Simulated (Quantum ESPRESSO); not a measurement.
# Infrared and Raman spectrum of BP from first principles

BP in the hexagonal space group P6₃mc; a = 3.155 Å and c = 5.236 Å. The modes were computed with LDA in Quantum ESPRESSO (a plane-wave cutoff of 925 eV and 9 × 9 × 4 k-points), at the computed lattice constants. Each line is drawn with a width of 6 cm⁻¹, chosen for the plot; the lines are those of transverse modes, and the longitudinal ones of polar modes lie higher.

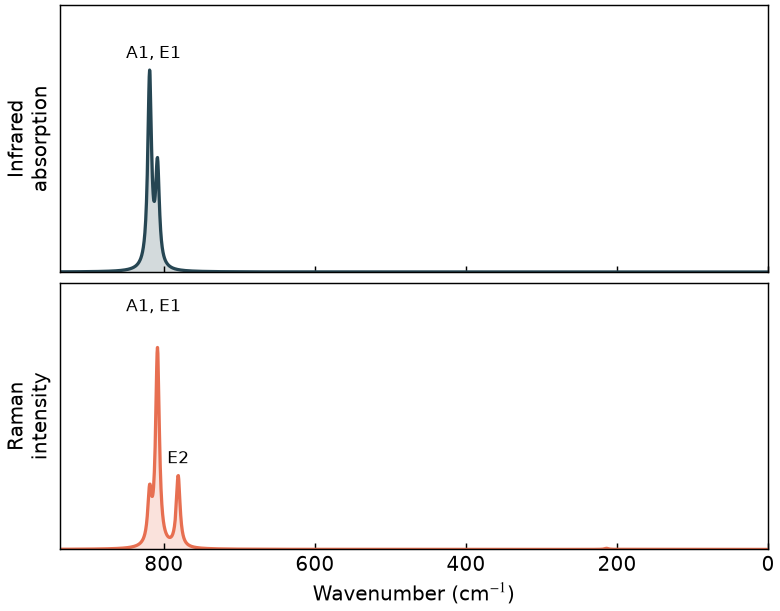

Of the 12 modes at the zone centre three are acoustic. The other 9 lie at six frequencies. The strongest infrared line is the E1 one at 818.8 cm⁻¹. The strongest Raman line is the A1 one at 808.4 cm⁻¹. The crystal lacks a centre of inversion, which lets modes appear in both spectra: 808 and 819 cm⁻¹. The modes at 520 and 776 cm⁻¹ have next to no strength in either spectrum.

```
frequency (cm⁻¹)  modes  infrared (strongest = 100)  Raman (strongest = 100)
           213.8      2                           0                      0.5
           520.2      1                           0                        0
           776.0      1                           0                        0
           781.0      2                           0                       36
           808.4      1                          51                      100
           818.8      2                         100                       25
```

This is not the usual form of BP, which has the space group F4̄3m.

Measured cost of this study's runs, whether or not they are used above (LDA, BP, 4 atoms, k-mesh 9×9×4, cutoff 68 Ry), on shared hosts:

| program | run | hardware | wall time |
| --- | --- | --- | --- |
| Quantum ESPRESSO's pw.x | SCF | 8 MPI ranks of Arm Neoverse V2 | 3.9 s |
| Quantum ESPRESSO's ph.x | phonons by linear response | 8 MPI ranks of Arm Neoverse V2 | 2.6 min |
| Quantum ESPRESSO's dynmat.x | zone-centre modes, IR and Raman | 1 thread of Arm Neoverse V2 | 0.48 s |

Each time is that of one step. Some steps read the files of earlier runs, which need not all be listed here.

[This study's Quantum ESPRESSO runs used a patched development version (8.0dev).]
